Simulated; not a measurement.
Single-point calculation, with input and output: NbAs₂

NbAs₂ (C2/m, 6 atoms in the cell), computed with DFT PBE, scalar-relativistic, plane waves, PAW; levels and slopes on a dense k mesh at the converged density, no spin polarisation.

The structure derives from an entry of the Crystallography Open Database. Figures and captions count atoms from 1; the log counts them from 0 in places.

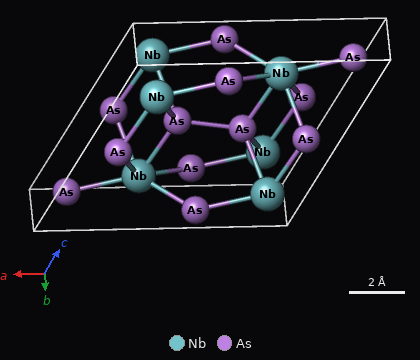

The structure as given in the input (ball-and-stick view of the cell 2 times as large as that of the calculation, set on its symmetry axes, seen at an oblique angle).

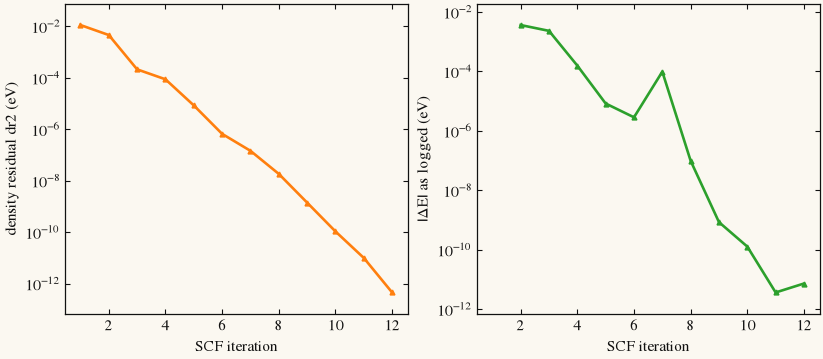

Convergence of the self-consistent field: density residual dr2 and size of the energy change against the SCF iteration. The residual falls at every step.

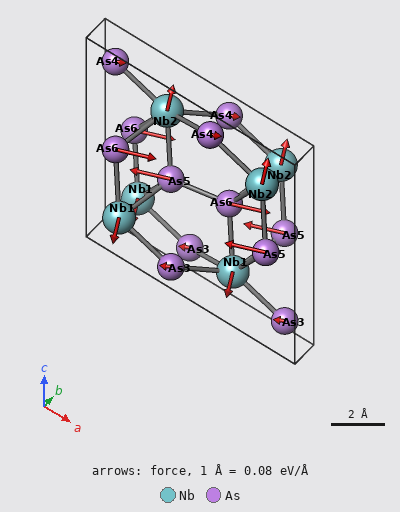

Forces on the atoms as red arrows (ball-and-stick view of the cell 2 times as large as that of the calculation, set on its symmetry axes, seen slightly off an axis; atoms are numbered from 1 in the order of the input). The largest act on As5, As6 (0.13 eV/Å); Nb1, Nb2 (0.09 eV/Å). The geometry is not a stationary point of this energy.

These pictures come from the run below.

**Input**
```yaml
crystal:
  lattice:
    - [4.684, -1.698, 0.0]
    - [4.684, 1.698, 0.0]
    - [-3.8309299028, 0.0, 6.79325968]
  atoms:
    - { symbol: Nb, position: [0.1574, 0.1574, 0.1965] }
    - { symbol: Nb, position: [0.8426, 0.8426, 0.8035] }
    - { symbol: As, position: [0.4059, 0.4059, 0.1084] }
    - { symbol: As, position: [0.5941, 0.5941, 0.8916] }
    - { symbol: As, position: [0.86, 0.86, 0.472] }
    - { symbol: As, position: [0.14, 0.14, 0.528] }
basis:
  ecutwfc: 420
kpoints:
  mp_grid: { grid: [12, 12, 6] }
hamiltonian:
  xc: pbe
scf:
  occupations: { method: gaussian, width: 0.05 }
output:
  forces: true
  eigenvalues: true
  eigenstates:
    nscf_kmesh: { grid: [22, 22, 10] }
    top_band: c6
    de_dk: true
    localisation: true
  stress: true
checkpoint:
  write: ck
  compress: false
  write_wavefunctions: false
  write_every: 100000
```

Command:
```bash
dft run input.yaml --threads 4 --pin off --max-ram 10240MiB --backend cpu --events-out ev --progress --plain --runs-dir out
```

**The program's output**
```
Engine: dft, x86_64-unknown-linux-gnu
Pseudopotentials: kind: paw
Pseudopotential: Nb, paw, valence charge 13, recommended cutoff 420 eV (normal), Nb.paw
Pseudopotential: As, paw, valence charge 15, recommended cutoff 420 eV (normal), As.paw
Functional definition: PBE
  parameter kappa = 0.804
  parameter beta = 0.06672455060314922
  exchange = pbe_x(kappa = kappa, mu = beta*pi^2/3)
  correlation = pbe_c(beta = beta)
Crystal: 6 atoms, lattice volume = 108.059 Å³
Basis set: ecut = 420 eV, 2131 PW (Γ), exchange–correlation on 72×72×108 points (8 copies of the dense FFT grid, shifted against one another)
Bands: 52, of which v1, the nominal top of the filled ones, is band 43 counted from 1 (42 counted from 0)
Symmetry: 4 space group operations
Space group: C2/m (ITA 12), of the structure as read, at distance tolerance 4.8e-5 Å
k-points: 242 of 864
Non-local potential: Nb, projectors of the file, l = 0: 3, l = 1: 2, l = 2: 2, l = 3: 1
Non-local potential: As, projectors of the file, l = 0: 2, l = 1: 2, l = 2: 3, l = 3: 1
PAW form: soft (Blöchl's): semilocal exchange-correlation on the pseudo side does not see the compensation charge
PAW one-centre angular grid: Nb, 590 points (default); XC on 64 Gauss nodes
PAW one-centre angular grid: As, 590 points (default); XC on 64 Gauss nodes
Initial density: superposition of atomic densities (neutral atoms: chi_scale 0, normalization atom), corrected by the library's trained network
Initial wavefunctions: pseudopotential atomic-orbital guess
Functional: x = pbe(κ = 0.804, μ = 0.2195149727645171), c = pbe(β = 0.06672455060314922)
SCF iter   1: F=—  HF=-28532.314044 eV  |F-HF|=—  |Δ(HF+E_count)|=         —  Δρ=4.80e-3  dr2=1.12e-2  ethr=1.77e-3  ⟨swp⟩=6.2  Hψ=46484  notcnv=0  defer=8
preconditioner: auto → Kerker (q_TF=auto, 2.626 Å⁻¹)  [metal: Δε(μ)=0.030 eV  Ē_g=7.695 eV  σ=0.050 eV  W_gap=0.33  n_scr=30 (ndim 8)  ℏωp=19.6 eV  f_vac=0.000  D(μ)=0.61/eV (n_scr^D=2)]
SCF iter   2: F=—  HF=-28532.317653 eV  |F-HF|=—  |Δ(HF+E_count)|=   3.61e-3  Δρ=2.87e-3  dr2=4.58e-3  ethr=1.31e-5  ⟨swp⟩=1.1  Hψ=14642  notcnv=0  defer=186
SCF iter   3: F=—  HF=-28532.319954 eV  |F-HF|=—  |Δ(HF+E_count)|=   2.30e-3  Δρ=3.34e-4  dr2=2.12e-4  ethr=5.32e-6  ⟨swp⟩=2.9  Hψ=21589  notcnv=0  defer=186
SCF iter   4: F=—  HF=-28532.319798 eV  |F-HF|=—  |Δ(HF+E_count)|=   1.56e-4  Δρ=2.27e-4  dr2=8.72e-5  ethr=2.47e-7  ⟨swp⟩=2.0  Hψ=21717  notcnv=0  defer=186
SCF iter   5: F=—  HF=-28532.319806 eV  |F-HF|=—  |Δ(HF+E_count)|=   8.28e-6  Δρ=5.50e-5  dr2=8.45e-6  ethr=1.01e-7  ⟨swp⟩=2.0  Hψ=21783  notcnv=0  defer=186
SCF iter   6: F=—  HF=-28532.319803 eV  |F-HF|=—  |Δ(HF+E_count)|=   2.84e-6  Δρ=1.64e-5  dr2=6.61e-7  ethr=9.82e-9  ⟨swp⟩=2.0  Hψ=21784  notcnv=0  defer=186
SCF iter   7: F=—  HF=-28532.319901 eV  |F-HF|=—  |Δ(HF+E_count)|=   9.74e-5  Δρ=6.52e-6  dr2=1.45e-7  ethr=7.69e-10  ⟨swp⟩=2.0  Hψ=21784  notcnv=0  defer=186
SCF iter   8: F=—  HF=-28532.319901 eV  |F-HF|=—  |Δ(HF+E_count)|=   9.76e-8  Δρ=3.50e-6  dr2=1.84e-8  ethr=1.68e-10  ⟨swp⟩=2.0  Hψ=21786  notcnv=0  defer=186
SCF iter   9: F=—  HF=-28532.319901 eV  |F-HF|=—  |Δ(HF+E_count)|=  8.44e-10  Δρ=8.66e-7  dr2=1.41e-9  ethr=2.14e-11  ⟨swp⟩=2.0  Hψ=21784  notcnv=0  defer=186
SCF iter  10: F=—  HF=-28532.319901 eV  |F-HF|=—  |Δ(HF+E_count)|=  1.27e-10  Δρ=2.45e-7  dr2=1.07e-10  ethr=1.64e-12  ⟨swp⟩=2.0  Hψ=15493  notcnv=0  defer=186
SCF iter  11: F=—  HF=-28532.319901 eV  |F-HF|=—  |Δ(HF+E_count)|=  3.64e-12  Δρ=7.68e-8  dr2=1.00e-11  ethr=1.00e-12  ⟨swp⟩=1.0  Hψ=11861  notcnv=0  defer=186
SCF iter  12: F=-28532.319901 eV  HF=-28532.319901 eV  |F-HF|=3.64e-12  |Δ(HF+E_count)|=  7.28e-12  Δρ=1.94e-8  dr2=4.54e-13  ethr=1.00e-12  ⟨swp⟩=9.1  Hψ=55213  notcnv=0
SCF 1 converged in 12 iterations: F = -28532.319901 eV  dr2 = 4.54e-13
  greatest PAW one-centre occupation: 0.999 electrons in one spin orbital (limit 2), on the As atom at site 5 (counted from 0), in its partial waves of l = 2
NSCF: frozen V_eff on 1278 k-points
SCF converged after 12 iterations
Free energy (F): -28532.319901 eV
Harris-Foulkes:  -28532.319901 eV  (|F-HF|=3.64e-12)
Internal energy: -28532.319148 eV  (E = F + TS)
E sigma→0 (E₀):  -28532.319524 eV
Entropy (-TS):   -0.000753 eV (-0.125 meV/atom)
Fermi energy:    14.633068 eV
--- Per-component energies (eV) ---
  E_band       = -898.493025
  E_kinetic    = 1205.723927
  E_local      = -7357.143483  (includes V_loc(G=0)·N_el)
  E_nonlocal   = -2442.296543
  E_hartree    = 3865.983406
  E_xc         = -671.256858
  E_vxc        = -747.737067  (∫ρ·V_xc dr)
  E_paw        = -13488.997488  (= ΣΔE_a)
  E_vpaw       = 710.993281  (= ΣTr[D̂ρ^β])
  E_aug_tail   = 0.000047  (compensation charges beyond the density's cutoff)
  E_ewald      = -9644.332157
  E_smearing   = -0.000753  (= −TS)
  E_closure    = 0.000000  (closes the sum)
  Σ components = -28532.319901   (vs F -28532.319901, Δ=0.00e0)
--- Forces (eV/Å), atoms counted from 1 ---
  atom   1  Nb     0.02414595     0.00000000    -0.08356403
  atom   2  Nb    -0.02414595    -0.00000000     0.08356403
  atom   3  As    -0.03408042     0.00000000    -0.01584818
  atom   4  As     0.03408042    -0.00000000     0.01584818
  atom   5  As    -0.12479562     0.00000000    -0.04310738
  atom   6  As     0.12479562    -0.00000000     0.04310738
  max |Σ_I F_I| component: 0.00e0 eV/Å
--- Stress (GPa, compression-positive) ---
        3.291790      -0.000000      -0.092587
       -0.000000       1.935795      -0.000000
       -0.092587      -0.000000       2.850754
  P = ⅓ Tr σ = 2.6928 GPa (26.928 kbar)
--- Band table (eV; the first three rows and the last of 242) ---
  k-point 0: bands = ["-40.3113", "-40.2831", "-21.0019", "-20.9417", "-20.9360", "-20.9195", "-20.8909", "-20.8587", "-20.8453", "-20.8452", "-20.8383", "-20.8141", "-20.7019", "-20.6904", "-20.6869", "-20.6851", "-20.6686", "-20.6600", "-20.6588", "-20.6576", "-20.6516", "-20.6372", "-16.5606", "-16.4454", "-16.4170", "-16.3306", "-16.3020", "-16.2395", "0.8564", "2.7838", "4.4909", "6.1079", "8.6988", "9.5845", "10.0422", "11.9977", "12.7139", "12.7269", "12.8812", "12.8929", "13.5402", "13.7802", "14.4522", "15.4320", "15.8448", "16.5718", "17.4595", "17.6127", "18.2062", "18.2736", "19.2689", "19.7487"]
  k-point 1: bands = ["-40.3112", "-40.2832", "-21.0019", "-20.9417", "-20.9360", "-20.9195", "-20.8909", "-20.8587", "-20.8454", "-20.8452", "-20.8383", "-20.8141", "-20.7019", "-20.6904", "-20.6869", "-20.6851", "-20.6686", "-20.6600", "-20.6588", "-20.6576", "-20.6516", "-20.6373", "-16.5562", "-16.4478", "-16.4162", "-16.3313", "-16.3013", "-16.2425", "0.9296", "2.5954", "4.5885", "6.1126", "8.7723", "9.7393", "10.0184", "12.0495", "12.2913", "12.6149", "12.9550", "13.0322", "13.6806", "13.7420", "14.2206", "15.5628", "15.9909", "16.3244", "17.4249", "17.4993", "18.2301", "18.3175", "19.2911", "19.7159"]
  k-point 2: bands = ["-40.3110", "-40.2834", "-21.0019", "-20.9418", "-20.9360", "-20.9196", "-20.8909", "-20.8587", "-20.8454", "-20.8452", "-20.8383", "-20.8141", "-20.7018", "-20.6904", "-20.6869", "-20.6851", "-20.6686", "-20.6600", "-20.6588", "-20.6575", "-20.6516", "-20.6373", "-16.5465", "-16.4531", "-16.4147", "-16.3325", "-16.3000", "-16.2487", "1.1234", "2.2132", "4.7377", "6.1190", "9.0097", "9.8458", "10.1721", "11.6271", "12.2515", "12.5701", "12.8845", "13.0063", "13.6372", "13.9577", "13.9813", "15.2515", "16.3611", "16.4376", "17.2072", "17.3439", "18.0353", "18.3622", "19.3713", "19.4708"]
  k-point 241: bands = ["-40.3108", "-40.2832", "-21.0099", "-20.9763", "-20.9095", "-20.9005", "-20.8803", "-20.8730", "-20.8495", "-20.8415", "-20.8277", "-20.8223", "-20.6988", "-20.6920", "-20.6879", "-20.6849", "-20.6683", "-20.6616", "-20.6602", "-20.6591", "-20.6475", "-20.6369", "-16.5584", "-16.4693", "-16.4114", "-16.3342", "-16.3024", "-16.2408", "2.4633", "2.5471", "3.7127", "3.9832", "9.0294", "9.1738", "12.2143", "12.7727", "12.8195", "12.8236", "12.9214", "13.7057", "13.8587", "13.9506", "14.7302", "15.1768", "15.8411", "15.9810", "16.6234", "17.6149", "17.6360", "17.7607", "18.3866", "18.9896"]
--- Fermi surface from the table of eigenstates, both spin states counted (twice the sheets' area in a run without spin) ---
  How far the three rows differ hints at the mesh's error and does not bound it.
  reading                E - E_F (eV)   area (Å⁻²)  resistivity times mean free path along x, y, z (Ω·m²), under one mean free path over the surface
  by tetrahedra               -0.0158        2.043  1.4534e-14  1.4148e-14  1.7113e-14
  by the states' slopes       -0.0078        3.147  1.2530e-14  8.5139e-15  9.0615e-15
  on every second point       -0.0213        0.867  3.3818e-14  2.9525e-14  4.6254e-14
```

**Key numbers**

```json
{"quantity": "outcome", "value": "converged"}
{"quantity": "space group (tolerance 0.01 Å)", "value": "C2/m (12)"}
{"quantity": "electrons treated", "value": "86"}
{"quantity": "free energy", "value": "−28532.3199 eV"}
{"quantity": "Fermi energy", "value": "14.633 eV"}
{"quantity": "pressure", "value": "2.69 GPa"}
{"quantity": "largest force (length of the vector)", "value": "0.132 eV/Å"}
{"quantity": "hardware", "value": "4 threads of Intel Xeon (Sapphire Rapids), 64 GiB of memory available, shared host"}
{"quantity": "wall time", "value": "2.5 min (CPU time 8.6 min)"}
{"quantity": "peak memory", "value": "2.9 GiB"}
```
